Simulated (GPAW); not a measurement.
# AlP: ε₂ on two meshes of k-points

AlP (space group F4̄3m, No. 216); a = 5.451 Å. Two runs with PBE in GPAW differ in the mesh of k-points alone. The plot shows ε₂, with Lorentzian lines of 0.30 eV full width.

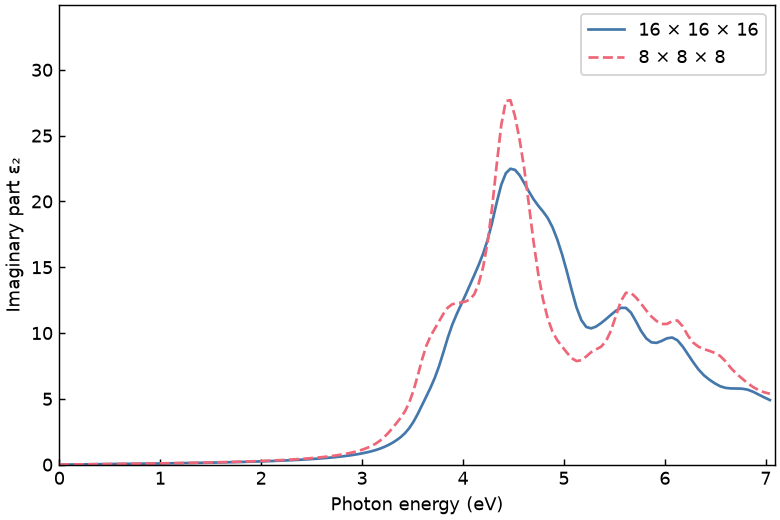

The two curves differ by up to 29 % of the tallest peak. What differs between the meshes belongs to the sampling, not to the crystal: with few points each transition shows as a line of its own. The dielectric constant ε∞ is less sensitive: 7.80 on the coarse mesh and 7.60 on the fine one.

Unless a measurement is named, the values are calculated.

Wall times in the study that this comes from, which may hold more runs than are used here (GPAW, PBE, AlP, 2 atoms, cutoff 450 eV), all on 1 thread of Arm Neoverse V2, shared host:

| run | k-mesh | local-field cutoff | wall time |
| --- | --- | --- | --- |
| SCF | 7×7×7 | – | 2.8 s |
| states at fixed density | 16×16×16 | – | 48 s |
| dielectric function | 16×16×16 | 50 eV | 5.9 s |
| states at fixed density | 8×8×8 | – | 10 s |
| dielectric function | 8×8×8 | 50 eV | 2.4 s |

Each time is that of one step. Some steps read the files of earlier runs, which need not all be listed here.
